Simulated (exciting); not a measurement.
Input

```
<input>
  <title>Nb</title>
  <structure speciespath="./" tshift="false">
    <crystal scale="1">
      <basevect>-0.077543021798 4.144889376958 3.985147048191</basevect>
      <basevect>3.867135541434 0.094134817172 3.813467319495</basevect>
      <basevect>4.018035841664 4.124109948491 -0.056765483058</basevect>
    </crystal>
    <species speciesfile="Nb.xml" rmt="2.3">
      <atom coord="0.030077000000 -0.003973000000 -0.000220000000"/>
    </species>
  </structure>
  <groundstate do="fromscratch" ngridk="11 11 11" rgkmax="9" gmaxvr="14" lmaxapw="10" lmaxmat="10" lmaxvr="8" xctype="GGA_PBE" stype="Fermi Dirac" swidth="0.00183747" nempty="12" ValenceRelativity="iora*" epsengy="1e-06" epspot="1e-06" maxscl="80" tforce="true" outputlevel="normal"/>
  <properties>
    <chargedensityplot>
      <plot3d>
        <box grid="16 15 16">
          <origin coord="0 0 0"/>
          <point coord="1 0 0"/>
          <point coord="0 1 0"/>
          <point coord="0 0 1"/>
        </box>
      </plot3d>
    </chargedensityplot>
    <elfplot>
      <plot3d>
        <box grid="16 15 16">
          <origin coord="0 0 0"/>
          <point coord="1 0 0"/>
          <point coord="0 1 0"/>
          <point coord="0 0 1"/>
        </box>
      </plot3d>
    </elfplot>
    <exccplot>
      <plot3d>
        <box grid="16 15 16">
          <origin coord="0 0 0"/>
          <point coord="1 0 0"/>
          <point coord="0 1 0"/>
          <point coord="0 0 1"/>
        </box>
      </plot3d>
    </exccplot>
  </properties>
</input>
```

Run with:

```sh
OMP_NUM_THREADS=1 exciting_smp
```

Below, planes, directions and counts refer to the conventional cell (a = 2.87 Å, b = 2.96 Å, c = 2.99 Å, α = 61.55°, β = 62.44°, γ = 62.97°).

Space group P-1.

Method: exciting sodium, exciting Kohn-Sham DFT of a periodic cell, PBE, all-electron LAPW+lo, shipped species files.

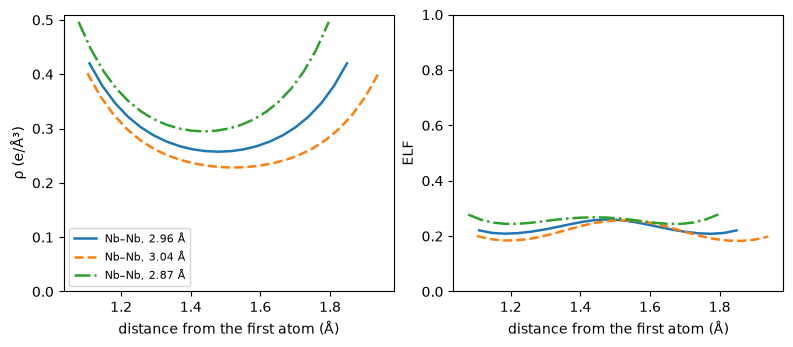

Nb. Total electron density and electron localisation function along straight lines between neighbouring atoms. The curves leave out the atomic cores.

The calculation treats all electrons.

What can be read from the curves?

Answer. Nb–Nb (2.96 Å): the density is about 0.26 e/Å³ at the midpoint; the ELF is about 0.25 at the midpoint; no localised pair shows between them.
Nb–Nb (3.04 Å): ρ is about 0.23 e/Å³ halfway; the ELF is about 0.25 at the midpoint; no localised pair shows between them.
Nb–Nb (2.87 Å): the density is about 0.29 e/Å³ at the midpoint; the ELF is about 0.25 at the midpoint; no localised pair shows between them.

The PBE single point behind this took 4 min on one thread of Intel Xeon 6975P-C (Granite Rapids). The host was shared, so the time is rough.
